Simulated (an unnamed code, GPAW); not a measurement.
**Energy-loss spectra of CaHfP2 (model structure) at finite momentum**

What would EELS show for CaHfP2 (model structure) at finite q? The cell was made here by substitution or stacking, whether or not such a phase is known. It was built so: All N replaced by P and Sr replaced by Ca in the R-3m structure of SrHfN2. The cell is first relaxed with the unnamed code.

Method: DFT, PBE, plane-wave PAW (GPAW data sets), scalar-relativistic, RPA, finite momentum transfer, in GPAW 26.7.0.

## Step 1: Starting point

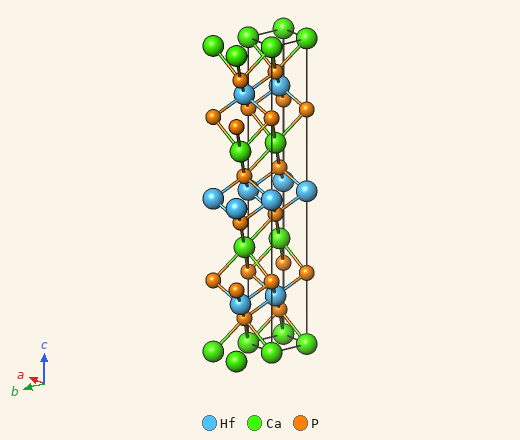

Start, viewed from a free direction; hafnium blue, calcium green, phosphorus orange. 1×2×1 cells are drawn. This picture shows the conventional cell, with its axes. Bonds to atoms that aren't drawn are left out. Some periodic images of atoms are drawn too.

## Step 2: Relaxation

The structure was built or cut out here, so it is relaxed before any spectrum is computed.

This step: DFT, PBE, plane-wave PAW, default files, scalar-relativistic, relaxation (unnamed code).

input.yaml reads:

```yaml
crystal:
  lattice:
    - [1.8347262305, 1.0592796814, 6.4737481903]
    - [-1.8347262305, 1.0592796814, 6.4737481903]
    - [0.0, -2.1185593678, 6.4737481895]
  atoms:
    - { symbol: Hf, position: [0.5, 0.5, 0.5] }
    - { symbol: Ca, position: [0.0, 0.0, 0.0] }
    - { symbol: P, position: [0.767368, 0.767368, 0.767368] }
    - { symbol: P, position: [0.232632, 0.232632, 0.232632] }
kpoints:
  mp_grid: { grid: [7, 7, 7] }
scf:
  occupations: { method: fermi_dirac, width: 0.05 }
hamiltonian:
  xc: pbe
output:
  forces: true
  stress: true
relax:
  f_tol: 0.02
  max_steps: 50
  cell: {}
```

Command:

```sh
dft run input.yaml --threads 1 --pin off --max-ram 4096MiB --backend cpu --events-out ev --progress --plain --runs-dir out
```

Numbers of over 12 decimals in the logs are rounded to 6 here.

The log of the run:

```text
[...]
cell:  # Å, volume = 83.8235 Å³
    - [1.914837, 1.105531, 6.599510]
    - [-1.914837, 1.105531, 6.599510]
    - [0, -2.211063, 6.599510]
  atoms:
    - { symbol: Hf, position: [0.5, 0.5, 0.500000] }
    - { symbol: Ca, position: [3.8100955933745604e-19, 3.8100955933745604e-19, 3.8100955806690985e-19] }
    - { symbol: P, position: [0.759141, 0.759141, 0.759141] }
    - { symbol: P, position: [0.240859, 0.240859, 0.240859] }
[key lines of the parts left out:]
SCF converged after 7 iterations
Free energy (F): -19054.689694 eV
Fermi energy:    10.881859 eV
P = ⅓ Tr σ = 0.0184 GPa (0.184 kbar)
```

The job ended after 25 s (1 thread of Arm Neoverse V2, shared host; peak memory 0.41 GiB).

Relaxation path:

```tsv
step	energy less that of the first step (eV)	largest force component (eV/Å)	pressure (GPa)	volume (Å³)
1	0.0000	3.0179	16.74	75.49
2	-0.8304	0.3768	1.18	82.16
3	-0.8443	0.1296	-0.22	84.22
4	-0.8537	0.0033	-0.05	83.88
5	-0.8537	0.0010	0.00	83.82
6*	-0.8558	0.0020	0.02	83.82
```

Relaxation steps marked * repeat the geometry before them on a plane-wave basis chosen anew for their cell, so energy and pressure can jump there.

Forces are held to the 12 operations that the run works with; a distortion that breaks them can't arise in this run.

```tsv
conventional cell, symmetrised	before	after	change
a (Å)	3.669	3.830	+4.4 %
b (Å)	3.669	3.830	+4.4 %
c (Å)	19.421	19.799	+1.9 %
volume (Å³/atom)	18.87	20.96	+11.0 %
```

The atoms that moved most (Å, as changes of fractional coordinates times the final cell):

```tsv
atom	dx	dy	dz	length
P4	0.000	0.000	0.163	0.163
P3	0.000	0.000	-0.163	0.163
```

Final coordinates:

```cif
data_structure
_symmetry_space_group_name_H-M 'P 1'
_symmetry_Int_Tables_number 1
_cell_length_a 6.9601
_cell_length_b 6.9601
_cell_length_c 6.9601
_cell_angle_alpha 31.938
_cell_angle_beta 31.938
_cell_angle_gamma 31.938
_cell_volume 83.82
loop_
_atom_site_label
_atom_site_type_symbol
_atom_site_fract_x
_atom_site_fract_y
_atom_site_fract_z
_atom_site_occupancy
Hf1 Hf 0.50000 0.50000 0.50000 1
Ca2 Ca 0.00000 0.00000 0.00000 1
P3 P 0.75914 0.75914 0.75914 1
P4 P 0.24086 0.24086 0.24086 1
```

The relaxation ends with a largest force component of 0.0020 eV/Å and a pressure of 0.02 GPa.

## Step 3: Ground state

First the ground state: is it a metal or has it a gap?

This step: DFT, PBE, plane-wave PAW (GPAW data sets), scalar-relativistic, ground state (GPAW 26.7.0).

gs.py reads:

```python
from ase import Atoms
from ase.dft.bandgap import bandgap
from gpaw import GPAW, PW, FermiDirac

atoms = Atoms(['Hf', 'Ca', 'P', 'P'],
              cell=[[1.914836537812, 1.105531388831, 6.599509516890],
                    [-1.914836537812, 1.105531388831, 6.599509516890],
                    [0.000000000000, -2.211062782848, 6.599509516021]],
              scaled_positions=[[0.500000000000, 0.500000000000, 0.500000000000],
                                [0.000000000000, 0.000000000000, 0.000000000000],
                                [0.759141014800, 0.759141014800, 0.759141014800],
                                [0.240858985200, 0.240858985200, 0.240858985200]],
              pbc=[True, True, True])
atoms.calc = GPAW(mode=PW(500), xc='PBE', kpts={'size': (7, 7, 7), 'gamma': True},
                  occupations=FermiDirac(0.05), maxiter=150, txt='gs.txt')
print('energy (eV)', atoms.get_potential_energy())
print('Fermi level (eV)', atoms.calc.get_fermi_level())
print('valence electrons', atoms.calc.get_number_of_electrons())
print('gap (eV)', bandgap(atoms.calc, output=None)[0])
print('direct gap (eV)', bandgap(atoms.calc, direct=True, output=None)[0])
atoms.calc.write('gs.gpw')
```

Command:

```sh
OMP_NUM_THREADS=1 python gs.py
```

The log of the run:

```text
__  _  _
 | _ |_)|_||  |
 |__||  | ||/\| - 26.7.0

Versions:
  Python: 3.12.14
  ASE:    3.29.0
  Numpy:  2.5.5
  Scipy:  1.18.1
  Libxc:  7.0.0

Input parameters:
  mode=PW(ecut=500.0),
  kpts=MonkhorstPack(size=(7, 7, 7), gamma=True),
  maxiter=150,
  occupations=Occupations(name='fermi-dirac', width=0.05, fixmagmom=False),
  xc=XC(name='PBE')

Diagonalizing LCAO Hamiltonian
Converting LCAO to pw mode

       P

[...]
|          0 |       -55.259 |     2.000 |
|        ... |               |           |
|          5 |       -14.224 |     2.000 |
|          6 |       -14.132 |     2.000 |
[...]
|         20 |         9.714 |     0.000 |
|        ... |               |           |
|         23 |        11.618 |     0.000 |

No gap
No difference between direct/indirect transitions

--- standard output ---
energy (eV) -25.331269
Fermi level (eV) 6.957658
valence electrons 32.0
gap (eV) 0.0
direct gap (eV) 0.0
[key lines of the parts left out:]
Converged in 10 steps
Free energy:     -25.333541
dipole moment: (0.000000, 0.000000, -65.315361)  # |e|*Ang
```

Numbers from this step:

| Item | Value |
| --- | --- |
| energy | -25.33 eV |
| Fermi energy | 6.958 eV |
| electrons | 32 |

There are states at the Fermi level within the smearing, so the occupations stay smeared.

## Step 4: Bands for the response

At the fixed density, many empty bands are solved on the mesh of the response, since the spectrum sums over them.

This step: DFT, PBE, plane-wave PAW (GPAW data sets), scalar-relativistic, bands at fixed density (GPAW 26.7.0).

nscf.py reads:

```python
from ase.dft.bandgap import bandgap
from gpaw import GPAW, FermiDirac

calc = GPAW('gs.gpw').fixed_density(kpts={'size': (10, 10, 10), 'gamma': True}, nbands=62, convergence={'bands': 56},
                                    occupations=FermiDirac(0.05), txt='nscf.txt')
print('gap (eV)', bandgap(calc, output=None)[0])
print('direct gap (eV)', bandgap(calc, direct=True, output=None)[0])
print('top band over the Fermi level (eV)', min(calc.get_eigenvalues(kpt=k)[55] for k in range(len(calc.get_ibz_k_points()))) - calc.get_fermi_level())
calc.write('full.gpw', mode='all')
```

Command:

```sh
OMP_NUM_THREADS=1 python nscf.py
```

The log of the run:

```text
Diagonalizing LCAO Hamiltonian
Converting LCAO to pw mode
convergence criteria:
- Maximum integral of absolute [eigenst]ate change: 4e-08 eV^2 / valence electron
maximum number of iterations: 150

SCF iterations
|iter     |      energy | eigst |  dens |
|iter:   1||             | +3.52 |       |
|iter:   2||             | +2.27 |       |
|iter:   3||             | +1.13 |       |
[...]
|iter:  11||             | -6.37 |       |
|iter:  12||             | -6.97 |       |
|iter:  13||             | -7.42c|       |
SCF steps: 13
  __  _  _
 | _ |_)|_||  |
 |__||  | ||/\| - 26.7.0

Versions:
  Python: 3.12.14
  ASE:    3.29.0
  Numpy:  2.5.5
  Scipy:  1.18.1
  Libxc:  7.0.0

Input parameters:
  mode=PW(ecut=500.0),
  convergence={'bands': 56},
  gpts=array([36, 36, 36]),
  kpts=MonkhorstPack(size=(10, 10, 10), gamma=True),
  maxiter=150,
  nbands=62,
  occupations=Occupations(name='fermi-dirac', width=0.05, fixmagmom=False),
  parallel={},
  xc=XC(name='PBE')

--- standard output ---
gap (eV) 0.0
direct gap (eV) 0.0
top band over the Fermi level (eV) 24.798289
```

## Step 5: Loss at finite momentum

The inverse dielectric function at finite momentum is what electrons and inelastic X-rays measure.

This step: DFT, PBE, plane-wave PAW (GPAW data sets), scalar-relativistic, RPA, finite momentum transfer (GPAW 26.7.0).

eels.py reads:

```python
import numpy as np
from gpaw.response.df import DielectricFunction

df = DielectricFunction('full.gpw', frequencies={'type': 'nonlinear', 'domega0': 0.03, 'omega2': 8},
                        ecut=60,
                        eta=0.2,
                        nbands=56,
                        txt='df.txt')
for i, q_c in enumerate([[0.1000000000, 0.0000000000, 0.0000000000], [0.2000000000, 0.0000000000, 0.0000000000], [0.5000000000, 0.0000000000, 0.0000000000]]):
    df.get_eels_spectrum(xc='RPA', q_c=np.array(q_c), filename=f'eels_{i}.csv')
```

Command:

```sh
OMP_NUM_THREADS=1 python eels.py
```

The log of the run:

```text
Using integrator: PointIntegrator
NonLinearFrequencyDescriptor(from 0.000 to 89.957 eV, 531 points)
Nonperiodic BCs:  [False False False]
Using integrator: PointIntegrator
NonLinearFrequencyDescriptor(from 0.000 to 89.957 eV, 531 points)
Nonperiodic BCs:  [False False False]
Using integrator: PointIntegrator

Calculating chi0 body with:
    Ground state adapter containing:
    Number of spins: 1
    Number of kpoints: 1000
    Number of irreducible kpoints: 116
    Number of completely occupied states: 13
    Number of partially occupied states: 17

    Linear response parametrization:
    q_c: [0.1, 0.0, 0.0]
    Number of frequency points: 531
    Planewave cutoff: 60.0
    Number of bands: 56
    Number of planewaves: 98
    Broadening (eta): 0.2

Integrating chi0 body.

Symmetries of q_c:
    Direct symmetries (Uq -> q): 2
    Indirect symmetries (TUq -> q): 0
In total 2 allowed symmetries.

550 groups of equivalent kpoints. 45.000000% reduction.

Integral kind: spectral function
```

Numbers from this step:

- centre of weight of the strongest loss peak in the window: 17.90 eV

The loss function −Im 1/ε(q,E) has structure finer than the step of the table below, so its rows give means over 2.5 eV, whole bins alone (the curve runs from 0 to 24.7 eV). Peaks (eV: height): q = 0.19 Å⁻¹ 17.72: 2.53; q = 0.38 Å⁻¹ 18.05: 2.25; q = 0.96 Å⁻¹ 20.82: 1.29.

The momentum lies along (0.85, 0.49, 0.17); shown as far as the bands summed reach, 25 eV; sum at mesh points, not converged in k. Table of loss function −Im 1/ε(q,E) by energy loss; means over each step:

```tsv
energy loss (eV)	q = 0.19 Å⁻¹	q = 0.38 Å⁻¹	q = 0.96 Å⁻¹
2.5	0.0822	0.0657	0.0400
5.0	0.113	0.121	0.139
7.5	0.190	0.188	0.200
10.0	0.365	0.359	0.303
12.5	0.690	0.622	0.383
15.0	1.22	1.10	0.577
17.5	2.29	2.03	1.03
20.0	1.51	1.60	1.22
22.5	0.519	0.658	1.18
```

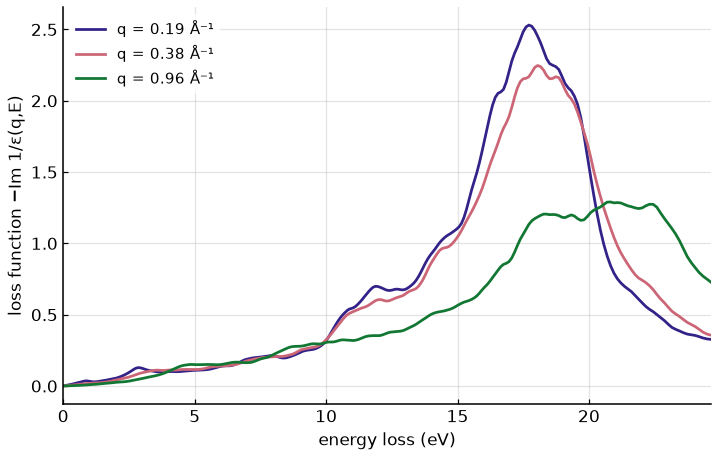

Loss function −Im 1/ε(q,E) against energy loss.

## Step 6: Summary of results

```
centre of weight of the strongest loss peak in the window (loss at finite momentum, q = 0.19 per Å) : 17.9 eV
```

**Reading.** At q = 0.19 Å⁻¹ the loss function has distinct maxima near 17.7 eV. Heights and fine structure depend on the k-mesh and the broadening typed. Spin-orbit coupling is left out although heavy atoms are present. The window ends at 25 eV, and stronger loss can lie above it. 

[Machine, clock and banner lines and Python warnings are left out of the logs.]

[Logs are printed without paths, hosts, clocks, repeated set-up lines and the standing remarks that a program may print on its own settings, such as how far it seeks lower states.]

[Hosts, paths, dates, database ids (printed as entryN), source tags and the programs' standing remarks are cut or masked in the printed files.]
